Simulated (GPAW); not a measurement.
Consider HgO (P3_121).

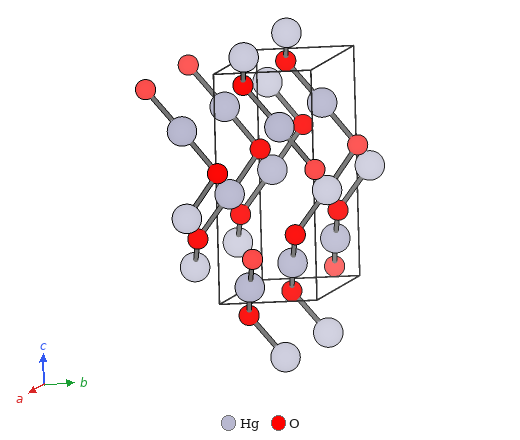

The structure (mercury light grey, oxygen red). 2×1×1 cells are drawn. Some periodic images of atoms are drawn too.

```cif
data_structure
_symmetry_space_group_name_H-M 'P 1'
_symmetry_Int_Tables_number 1
_cell_length_a 3.6150
_cell_length_b 3.6150
_cell_length_c 8.8354
_cell_angle_alpha 90.000
_cell_angle_beta 90.000
_cell_angle_gamma 120.000
_cell_volume 99.99
loop_
_atom_site_label
_atom_site_type_symbol
_atom_site_fract_x
_atom_site_fract_y
_atom_site_fract_z
_atom_site_occupancy
Hg1 Hg 0.75973 0.00000 0.83333 1
Hg2 Hg 0.00000 0.75973 0.16667 1
Hg3 Hg 0.24027 0.24027 0.50000 1
O4 O 0.45939 0.00000 0.33333 1
O5 O 0.00000 0.45939 0.66667 1
O6 O 0.54061 0.54061 0.00000 1
```

Absorber: atom 4, with 2 Hg at 2.06 Å (bent, 107°, site symmetry 2). Method: GPAW, LDA, full core hole (charged cell), 24-atom cell with 7.2 Å between holes, 3×3×3 k points, dipole transitions, Gaussian full width 0.9 eV up to 4 eV, rising linearly to 3.5 eV at 25 eV, without spin-orbit coupling.

Q: What does the O K edge look like?

Main maxima up to 24 eV above the zero (height): 1.9 eV (2.79), 4.9 eV (1.29), 9.3 eV (0.57), 11.7 eV (0.61) and 21.3 eV (1.43). A K edge sees empty p states on the absorber. The total-energy difference plus the lowest empty eigenvalue puts the zero at 533.40 eV. One term is added: -8.83 eV, since the hole is spin-paired here and a spin-polarised one costs that much less in the free atom (computed apart). The photon energy is then 524.57 eV. The functional and the charged cell's background leave an error in such absolute values: in the free atom LDA prices this hole 4.1 eV below PBE (computed apart), and PBE is itself good to a few eV.

The O K spectrum (energy from the lowest empty level; intensity scaled to a mean of 1 over the first 20 eV; polarised curves are means over the symmetry-equivalent atoms):

```csv
E (eV),isotropic,ε ⊥ c,ε ∥ c
-2.0,0.00,0.00,0.00
-0.5,0.08,0.12,0.01
1.0,1.73,1.66,1.87
2.5,2.20,1.84,2.91
4.0,1.06,1.09,1.00
5.5,1.19,1.25,1.08
7.0,0.75,0.69,0.87
8.5,0.48,0.50,0.45
10.0,0.51,0.47,0.58
11.5,0.60,0.42,0.96
13.0,0.54,0.48,0.66
14.5,0.66,0.66,0.65
16.0,0.78,0.85,0.62
17.5,0.97,1.12,0.69
19.0,1.20,1.36,0.89
20.5,1.38,1.51,1.12
22.0,1.39,1.44,1.27
23.5,1.00,0.98,1.04
25.0,0.65,0.61,0.71
26.5,0.55,0.50,0.64
28.0,0.57,0.50,0.70
29.5,0.63,0.58,0.72
31.0,0.68,0.65,0.74
```

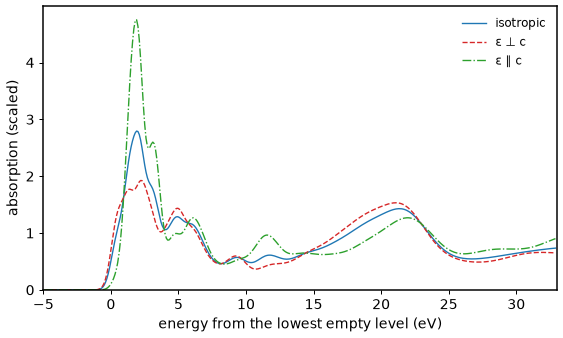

The O K edge.

The mesh is coarse (0.33 Å⁻¹ between points), so small maxima may be mesh ripples. Lifetime broadening is put in by hand, and intensities beyond about 20 eV depend on it and on the partial waves. The structure is a computed Materials Project entry and may be a hypothetical form.

Run times and hardware (GPAW, LDA, HgO, cutoff 500 eV), all on 4 MPI ranks of Arm Neoverse V1, shared host:

| run | atoms | k-mesh | spectrum's k-mesh | empty bands | core hole | wall time |
| --- | --- | --- | --- | --- | --- | --- |
| SCF | 6 | 8×8×3 | – | – | – | 63 s |
| core-level spectrum | 24 | 3×3×2 | 3×3×3 | 240 | FCH | 18 min |

[Banner, clock and machine lines of the logs are left out without a mark of their own.]

[Logs are printed without paths, hosts, clocks, repeated set-up lines and the standing remarks that a program may print on its own settings, such as how far it seeks lower states.]

[Hosts, paths, dates, database ids (printed as entryN), source tags and the programs' standing remarks are cut or masked in the printed files.]

[Lists of maxima count a maximum above −3 eV only where it reaches 4 % of the highest in the window and stands out from its surroundings by 2 % of it (1.5 % where it reaches 55 %); shoulders and weaker maxima are passed over, and of the rest the first, up to two pre-edge ones and the few strongest are named.]
